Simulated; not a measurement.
## CaCo2P2: parallel and opposed starts

Does CaCo2P2 prefer parallel or opposed moments?

Method: PBEsol; plane-wave spin-polarised DFT, collinear, PAW, self-consistent single point; PAW set soft_1.

**Measured values to reproduce.**

For CaCo2P2, ThCr2Si2-type (literature value), “Physical Properties of Metallic Antiferromagnetic CaCo1.86As2 Single Crystals” (2014, arxiv:1402.6725) quotes earlier work: moment (ordered moment per Co, in ab plane) 0.32 ± 0.02 μB [Literature value cited for comparison].

In doubt: warnings of the run leave room for a lower electronic state (step 3), so energies may not be the lowest and differences between runs may mislead.

## 1. The structure

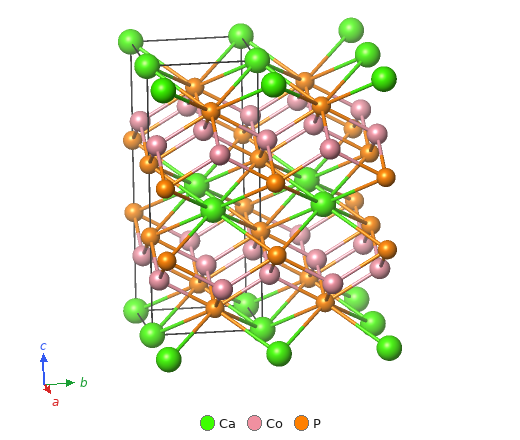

Start, viewed slightly off an axis; calcium green, cobalt pink, phosphorus orange. 2×2×1 cells are drawn. This picture shows the conventional cell, with its axes. Some periodic images of atoms are drawn too.

## 2. Order 1, typed as ferro ++

The density is converged from the given moments; the state reached depends on that start.

All moments start parallel, the simplest order.

File input.yaml:

```yaml
crystal:
  lattice:
    - [-1.922761238, 1.922761238, 4.7599417036]
    - [1.922761238, -1.922761238, 4.7599417036]
    - [1.922761238, 1.922761238, -4.7599417036]
  atoms:
    - { symbol: Ca, position: [0.0, 0.0, 0.0] }
    - { symbol: Co, position: [0.25, 0.75, 0.5], spin: 2.0 }
    - { symbol: Co, position: [0.75, 0.25, 0.5], spin: 2.0 }
    - { symbol: P, position: [0.6343299, 0.6343299, 0.0] }
    - { symbol: P, position: [0.3656701, 0.3656701, 0.0] }
magnetization:
  spin_polarized: true
kpoints:
  mp_grid: { grid: [14, 14, 14] }
hamiltonian:
  xc: pbesol
  pseudopotentials: { kind: paw, paw: { folder: soft_1 }, xc_functional: pbe }
scf:
  occupations: { method: fermi_dirac, width: 0.1 }
  lower_state_search: "off"
checkpoint:
  write: ground.run
  compress: false
  write_wavefunctions: false
  write_every: 100000
```

Launch:

```console
> dft run input.yaml --threads 4 --pin off --max-ram 8192MiB --backend cpu --events-out ev --progress --plain --runs-dir out
```

Numbers of over 12 decimals in the logs are rounded to 6 here.

Output:

```text
basis.fft_grid_basis auto: the FFT boxes are laid along the combinations [[1, 0, 1], [0, 1, 1], [0, 0, 1]] of the cell's own vectors, 3.846, 3.846 and 5.482 Å long. The dense box has 27×27×40 points. Along the cell's own vectors, as sized, it would have 40×40×40, 2.19 times as many. Of the 16 symmetry operations that the crystal satisfies within crystal.symmetry.tolerance (time reversal apart; of a slab, those that k [...]
Engine: dft, aarch64-unknown-linux-gnu
Pseudopotentials: kind: paw
Pseudopotential: Ca, paw, valence charge 10, recommended cutoff 420 eV (normal), soft_1/Ca.paw
Pseudopotential: Co, paw, valence charge 17, recommended cutoff 420 eV (normal), soft_1/Co.paw
Pseudopotential: P, paw, valence charge 5, recommended cutoff 420 eV (normal), soft_1/P.paw
Functional definition: PBEsol
  exchange = pbesol_x
  correlation = pbesol_c
Crystal: 5 atoms, lattice volume = 70.390 Å³
Basis set: ecut = 420 eV, 1371 PW (Γ), FFT grids on a1+a3, a2+a3, a3
Bands: 35, of which v1, the nominal top of the filled ones, is band 27 counted from 1 (26 counted from 0)
Symmetry: 16 space group operations
Space group: I4/mmm (ITA 139), of the structure as read, at distance tolerance 4.1e-5 Å
Magnetic group: BNS 139.531 (UNI 1191), of the structure as read, at distance tolerance 4.1e-5 Å
k-points: 244 of 2744
Non-local potential: Ca, projectors of the file, l = 0: 3, l = 1: 2, l = 2: 2
Non-local potential: Co, projectors of the file, l = 0: 3, l = 1: 2, l = 2: 3, l = 3: 1
Non-local potential: P, projectors of the file, l = 0: 2, l = 1: 2, l = 2: 1
PAW form: soft (Blöchl's): semilocal exchange-correlation on the pseudo side does not see the compensation charge
PAW frozen core: Ca, regenerated for the run's functional, and the local potential with it (the file was generated under x = pbe(κ = 0.804, μ = 0.219515), c = pbe(β = 0.066725))
PAW frozen core: Co, regenerated for the run's functional, and the local potential with it (the file was generated under x = pbe(κ = 0.804, μ = 0.219515), c = pbe(β = 0.066725))
PAW frozen core: P, regenerated for the run's functional, and the local potential with it (the file was generated under x = pbe(κ = 0.804, μ = 0.219515), c = pbe(β = 0.066725))
PAW one-centre angular grid: Ca, 110 points (default); XC on 64 Gauss nodes
PAW one-centre angular grid: Co, 590 points (default); XC on 64 Gauss nodes
PAW one-centre angular grid: P, 110 points (default); XC on 64 Gauss nodes
Initial density: superposition of atomic densities (chi_scale 0.1, normalization cell, long waves kept (reshape's long-wave potential 0.00 eV rms))
Starting moments: Σ|m| = 4 μB on 2 of 5 sites
Initial wavefunctions: pseudopotential atomic-orbital guess
Functional: x = pbesol(κ = 0.804, μ = 0.123457), c = pbesol(β = 0.046)
SCF iter   1: F=—  HF=-13464.868152 eV  |F-HF|=—  |Δ(HF+E_count)|=         —  Δρ=1.03e-1 (↑1.03e-1 ↓2.67e-2)  dr2=7.44e0  dr2_m=1.63e0  M=2.171 μB ∫|m|=2.568 μB  β_m=0.30  ethr=3.10e-3  ⟨swp⟩=8.1  Hψ=85759  notcnv=0  defer=2
preconditioner: auto → Kerker (q_TF=auto, 2.610 Å⁻¹)  [metal: Δε(μ)=0.001 eV  Ē_g=10.096 eV  σ=0.100 eV  W_gap=0.00  n_scr=22 (ndim 8)  ℏωp=26.6 eV  f_vac=0.000  D(μ)=3.28/eV (n_scr^D=32)]
spin=Collinear: Kerker preconditioning applied to the charge; magnetization (m = ρ↑ − ρ↓) channel mixes plain (no charge-response kernel on spin).
SCF iter   2: F=—  HF=-13464.367328 eV  |F-HF|=—  |Δ(HF+E_count)|=   5.01e-1  Δρ=8.73e-2 (↑2.64e-2 ↓8.73e-2)  dr2=2.98e0  dr2_m=1.83e0  M=1.796 μB ∫|m|=2.037 μB  β_m=0.30  ethr=3.10e-3  ⟨swp⟩=3.0  Hψ=38885  notcnv=0  defer=319
SCF iter   3: F=—  HF=-13464.335494 eV  |F-HF|=—  |Δ(HF+E_count)|=   3.18e-2  Δρ=4.92e-2 (↑3.50e-2 ↓4.92e-2)  dr2=5.69e-1  dr2_m=1.05e0  M=1.716 μB ∫|m|=1.975 μB  β_m=0.30  ethr=3.10e-3  ⟨swp⟩=2.0  Hψ=26865  notcnv=0  defer=507
SCF iter   4: F=—  HF=-13464.428949 eV  |F-HF|=—  |Δ(HF+E_count)|=   9.35e-2  Δρ=3.35e-2 (↑3.23e-2 ↓3.35e-2)  dr2=3.38e-2  dr2_m=6.93e-1  M=1.630 μB ∫|m|=1.866 μB  β_m=0.30  ethr=1.05e-3  ⟨swp⟩=3.6  Hψ=33586  notcnv=0  defer=509
SCF iter   5: F=—  HF=-13464.466288 eV  |F-HF|=—  |Δ(HF+E_count)|=   3.73e-2  Δρ=3.12e-2 (↑2.33e-2 ↓3.12e-2)  dr2=6.44e-2  dr2_m=4.77e-1  M=1.545 μB ∫|m|=1.762 μB  β_m=0.30  ethr=6.25e-5  ⟨swp⟩=2.1  Hψ=30332  notcnv=0  defer=501
SCF iter   6: F=—  HF=-13464.494581 eV  |F-HF|=—  |Δ(HF+E_count)|=   2.83e-2  Δρ=2.47e-2 (↑2.47e-2 ↓1.92e-2)  dr2=1.69e-2  dr2_m=3.10e-1  M=1.480 μB ∫|m|=1.698 μB  β_m=0.30  ethr=6.25e-5  ⟨swp⟩=2.1  Hψ=25561  notcnv=0  defer=490
SCF iter   7: F=—  HF=-13464.519441 eV  |F-HF|=—  |Δ(HF+E_count)|=   2.49e-2  Δρ=2.04e-2 (↑2.04e-2 ↓1.62e-2)  dr2=1.07e-2  dr2_m=2.15e-1  M=1.421 μB ∫|m|=1.627 μB  β_m=0.30  ethr=3.13e-5  ⟨swp⟩=1.6  Hψ=19762  notcnv=0  defer=476
SCF iter   8: F=—  HF=-13464.533053 eV  |F-HF|=—  |Δ(HF+E_count)|=   1.36e-2  Δρ=1.54e-2 (↑1.52e-2 ↓1.54e-2)  dr2=7.62e-5  dr2_m=1.51e-1  M=1.373 μB ∫|m|=1.564 μB  β_m=0.30  ethr=1.98e-5  ⟨swp⟩=1.5  Hψ=18625  notcnv=0  defer=475
Mixer restart at iter 8: flushing history
spin-set hold released at iteration 8 (site moments contracting): the magnetisation degrees of freedom join the quasi-Newton model from the next iteration; the mixer history was flushed
SCF iter   9: F=—  HF=-13464.543383 eV  |F-HF|=—  |Δ(HF+E_count)|=   1.03e-2  Δρ=1.30e-2 (↑1.26e-2 ↓1.30e-2)  dr2=1.42e-4  dr2_m=1.06e-1  M=1.333 μB ∫|m|=1.511 μB  β_m=0.42  ethr=1.41e-7  ⟨swp⟩=2.7  Hψ=31595  notcnv=0  defer=480
SCF iter  10: F=—  HF=-13464.564097 eV  |F-HF|=—  |Δ(HF+E_count)|=   2.07e-2  Δρ=5.40e-3 (↑5.40e-3 ↓4.26e-3)  dr2=6.14e-4  dr2_m=1.50e-2  M=1.194 μB ∫|m|=1.331 μB  β_m=0.62  ethr=1.41e-7  ⟨swp⟩=3.2  Hψ=37822  notcnv=0  defer=480
SCF iter  11: F=—  HF=-13464.567844 eV  |F-HF|=—  |Δ(HF+E_count)|=   3.75e-3  Δρ=1.90e-3 (↑7.11e-4 ↓1.90e-3)  dr2=3.35e-3  dr2_m=3.37e-4  M=1.107 μB ∫|m|=1.214 μB  β_m=0.52  ethr=1.41e-7  ⟨swp⟩=2.6  Hψ=35606  notcnv=0  defer=480
SCF iter  12: F=—  HF=-13464.567591 eV  |F-HF|=—  |Δ(HF+E_count)|=   2.53e-4  Δρ=6.09e-4 (↑6.09e-4 ↓4.16e-4)  dr2=1.01e-4  dr2_m=1.37e-4  M=1.100 μB ∫|m|=1.206 μB  β_m=0.76  ethr=1.41e-7  ⟨swp⟩=2.6  Hψ=31486  notcnv=0  defer=476
SCF iter  13: F=—  HF=-13464.567833 eV  |F-HF|=—  |Δ(HF+E_count)|=   2.42e-4  Δρ=3.05e-4 (↑1.22e-4 ↓3.05e-4)  dr2=9.49e-5  dr2_m=7.53e-6  M=1.083 μB ∫|m|=1.179 μB  β_m=0.77  ethr=1.41e-7  ⟨swp⟩=2.2  Hψ=28503  notcnv=0  defer=474
SCF iter  14: F=—  HF=-13464.567826 eV  |F-HF|=—  |Δ(HF+E_count)|=   6.87e-6  Δρ=4.05e-5 (↑4.05e-5 ↓3.68e-5)  dr2=2.70e-6  dr2_m=1.22e-7  M=1.084 μB ∫|m|=1.180 μB  β_m=0.88  ethr=1.41e-7  ⟨swp⟩=2.0  Hψ=20233  notcnv=0  defer=474
SCF iter  15: F=—  HF=-13464.567826 eV  |F-HF|=—  |Δ(HF+E_count)|=   4.26e-7  Δρ=3.99e-5 (↑3.91e-5 ↓3.99e-5)  dr2=3.30e-6  dr2_m=3.11e-9  M=1.084 μB ∫|m|=1.180 μB  β_m=0.88  ethr=4.99e-9  ⟨swp⟩=1.1  Hψ=16691  notcnv=0  defer=474
SCF iter  16: F=-13464.567826 eV  HF=-13464.567826 eV  |F-HF|=1.92e-8  |Δ(HF+E_count)|=   3.57e-7  Δρ=4.01e-6 (↑2.31e-6 ↓4.01e-6)  dr2=3.87e-8  dr2_m=7.83e-10  M=1.084 μB ∫|m|=1.180 μB  ethr=1.85e-10  ⟨swp⟩=2.0  Hψ=48869  notcnv=0
SCF 1 converged in 16 iterations: F = -13464.567826 eV  dr2 = 3.87e-8
  greatest PAW one-centre occupation: 1.001 electrons in one spin orbital (limit 2), on the Co atom at site 2 (counted from 0), in its partial waves of l = 1
SCF converged after 16 iterations
Magnetization: 1.0837 μB (27.5419 up, 26.4581 down)
Absolute magnetization: 1.1807 μB (∫|ρ↑−ρ↓|, with the PAW one-centre terms)
Spin contamination: 0.0310 ħ² per cell (⟨S²⟩ above its minimum at these occupations)
Per-site moments (μB) at R_I (Å): [(0.00677106, 1.239517), (0.526225, 0.914000), (0.526225, 0.914000), (0.00611797, 0.914000), (0.00611797, 0.914000)]
Free energy (F): -13464.567826 eV
Harris-Foulkes:  -13464.567826 eV  (|F-HF|=1.92e-8)
Internal energy: -13464.470399 eV  (E = F + TS)
E sigma→0 (E₀):  -13464.519113 eV
Entropy (-TS):   -0.097427 eV (-19.485 meV/atom)
Fermi energy:    13.559056 eV
--- Per-component energies (eV) ---
  E_band       = -676.785469
  E_kinetic    = 991.848635
  E_local      = -8374.505267  (includes V_loc(G=0)·N_el)
  E_nonlocal   = 1033.958328
  E_hartree    = 3703.645350
  E_xc         = -460.247347
  E_vxc        = -524.987179  (∫ρ·V_xc dr)
  E_paw        = -5015.663588  (= ΣΔE_a)
  E_vpaw       = -1210.408598  (= ΣTr[D̂ρ^β])
  E_aug_tail   = -0.000042  (compensation charges beyond the density's cutoff)
  E_ewald      = -5344.094295
  E_core_change = 0.587826  (= ΣΔE_core)
  E_smearing   = -0.097427  (= −TS)
  E_closure    = -0.000000  (closes the sum)
  Σ components = -13464.567826   (vs F -13464.567826, Δ=0.00e0)
```

Elapsed: 28 s, on 4 threads of Arm Neoverse V1, shared host; peak memory 0.95 GiB.

Reading the cycles: dr2 is the Hartree energy of the density residual (eV), the measure of convergence; HF is the Harris–Foulkes estimate of the energy, which meets the free energy F at convergence.

Site moment by atom:

| atom | site moment (μB) |
| --- | --- |
| Ca1 | 0.007 |
| Co2 | 0.526 |
| Co3 | 0.526 |
| P4 | 0.006 |
| P5 | 0.006 |

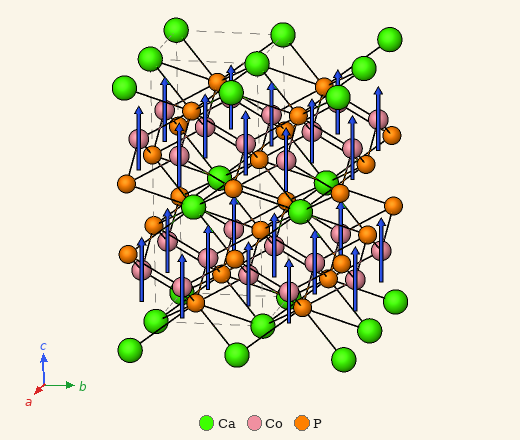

Site moment as arrows, the longest 0.526 μB. Up and down stand for the sign. Arrows give size and sign along the axis of quantisation, drawn up and down the page. 2×2×1 conventional cells are drawn. Some periodic images of atoms are drawn too.

The run ends ferromagnetic, with moments up to 0.526 μB.

## 3. Run 2 (antiferro +−)

Opposed moments come next; the k mesh has the same density, so that energies compare.

input.yaml: that of step 2 with these lines changed.

```diff
@@ -8,3 +8,3 @@
     - { symbol: Co, position: [0.25, 0.75, 0.5], spin: 2.0 }
-    - { symbol: Co, position: [0.75, 0.25, 0.5], spin: 2.0 }
+    - { symbol: Co, position: [0.75, 0.25, 0.5], spin: -2.0 }
     - { symbol: P, position: [0.6343299, 0.6343299, 0.0] }
@@ -26 +26,6 @@
   write_every: 100000
+output:
+  write_density: true
+  write_potential: true
+  elf: true
+  volumetric_format: npy
```

Output:

```text
[...]
Crystal: 5 atoms, lattice volume = 70.390 Å³
Basis set: ecut = 420 eV, 1371 PW (Γ)
Bands: 35, of which v1, the nominal top of the filled ones, is band 27 counted from 1 (26 counted from 0)
Symmetry: 8 space group operations
[...]
k-points: 244 of 2744 (time reversal used)
[...]
Starting moments: Σ|m| = 4 μB on 2 of 5 sites
Starting magnetic order: antiferromagnet; an inversion exchanges its spin sublattices: spin-degenerate at every k-point
[...]
SCF iter   1: F=—  HF=-13464.772221 eV  |F-HF|=—  |Δ(HF+E_count)|=         —  Δρ=8.43e-2 (↑8.43e-2 ↓8.43e-2)  dr2=9.21e0  dr2_m=2.10e0  M=0.000 μB ∫|m|=2.394 μB  β_m=0.30  ethr=3.10e-3  ⟨swp⟩=8.1  Hψ=87082  notcnv=0  defer=26
[...]
SCF iter  26: F=-13464.536724 eV  HF=-13464.536724 eV  |F-HF|=2.02e-9  |Δ(HF+E_count)|=  1.55e-10  Δρ=1.18e-6 (↑6.85e-7 ↓1.18e-6)  dr2=2.09e-9  dr2_m=4.32e-11  M=-0.000 μB ∫|m|=0.000 μB  ethr=2.13e-12  ⟨swp⟩=1.1  Hψ=40118  notcnv=0
WARN: the starting moments were not kept: the SCF closed with an absolute magnetisation of 1.5e-5 μB, where they sum to 4 μB in size (2 sites). That is at most 0.1 of that sum. Measured as dr2_m measures the in/out step, that magnetisation stands 3.1e-10 eV from none, at or under the dr2_threshold of 1.0e-7 eV: it is no larger than a step whose dr2_m would equal this threshold. The system may hold no moment; this SCF [...]
The SCF converged. Along the directions that its mixing steps explored, a Ritz value of the dielectric operator 1 − χ₀K read negative at each of the last 4 readings (its real part and the size of its imaginary part sum to between -0.33 and -0.33).
SCF 1 converged in 26 iterations: F = -13464.536724 eV  dr2 = 2.09e-9
[...]
No search for a lower state was made along the close's negative reading: the deck asks for none (scf.lower_state_search: off) (following: asked_to_warn; scf.lower_state_search in the input reference).
SCF converged after 26 iterations
Magnetization: -0.0000 μB (27.0000 up, 27.0000 down)
Absolute magnetization: 0.0000 μB (∫|ρ↑−ρ↓|, with the PAW one-centre terms)
[...]
Per-site moments (μB) at R_I (Å): [(-8.043400293428651e-8, 1.239517), (2.353573216047366e-6, 0.914000), (-1.0621133820702978e-5, 0.914000), (-9.154876733393288e-8, 0.914000), (-9.15487671995916e-8, 0.914000)]
Free energy (F): -13464.536724 eV
[...]
Internal energy: -13464.380475 eV  (E = F + TS)
E sigma→0 (E₀):  -13464.458599 eV
Entropy (-TS):   -0.156249 eV (-31.250 meV/atom)
Fermi energy:    13.579838 eV
[...]
--- Band table (eV; the first three rows and the last of 488) ---
  k-point 0 ↑: bands = [... 23 lower, 12.4235, 12.6276, 12.6276, 13.2396, 14.1015, 15.0042, 15.0042, 17.3896, ... 4 higher]
  k-point 1 ↑: bands = [... 23 lower, 12.3589, 12.5184, 12.5723, 13.3424, 13.8173, 14.7118, 15.4620, 17.5615, ... 4 higher]
  k-point 2 ↑: bands = [... 23 lower, 12.2025, 12.3358, 12.4285, 13.4313, 13.4766, 14.2573, 16.3231, 17.3719, ... 4 higher]
  k-point 243 ↓: bands = [... 23 lower, 12.7786, 12.7786, 13.2396, 13.5345, 15.0273, 15.1358, 16.4061, 16.4061, ... 4 higher]
```

Run time: 1.8 min. Hardware: 4 threads; peak memory 1 GiB.

The site moment vanishes on all atoms.

The run ends non-magnetic by the rule used here (no moment over 0.15 μB; the largest is 0.000), 6.22 meV an atom above the first run in free energy.

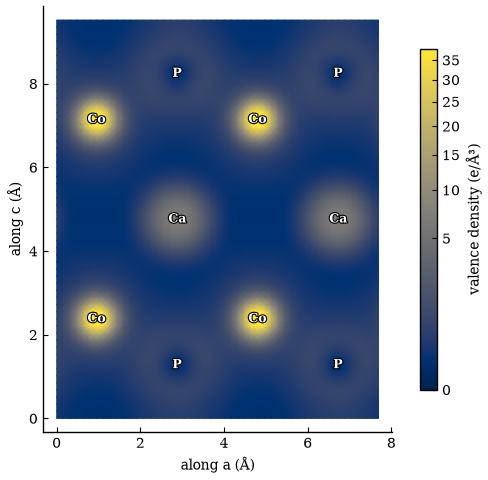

Valence density in the ac plane of the conventional cell at fractional y = 0.000, with atoms of Ca and Co and P within 0.2 Å of it. It is the smooth field of the valence electrons, not physical close to the nuclei. The map starts off the cell's origin, so that atoms lie inside it. The colour scale is stretched toward low values.

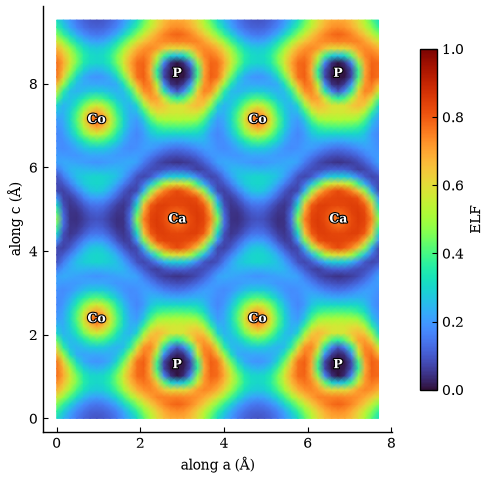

ELF in the ac plane of the conventional cell at fractional y = 0.000, with atoms of Ca and Co and P within 0.2 Å of it. It is the smooth field of the valence electrons, not physical close to the nuclei. The map starts off the cell's origin, so that atoms lie inside it.

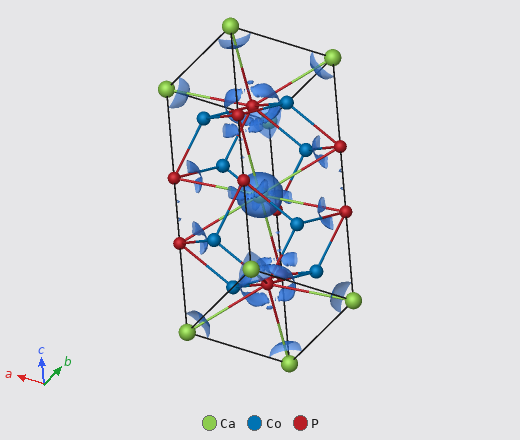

Surface of ELF = 0.78.

(Part 1 of 2 ends here.)

[Logs and program files are shortened in this print: banners, set-up blocks, solver, clock and traceback lines can be left out without a mark of their own.]

[Logs are printed without paths, hosts, clocks, repeated set-up lines and the standing remarks that a program may print on its own settings, such as how far it seeks lower states.]

[Hosts, paths, dates, database ids (printed as entryN), source tags and the programs' standing remarks are cut or masked in the printed files.]

[Where a cell is said to come from a database of computed structures, the database is the Materials Project.]
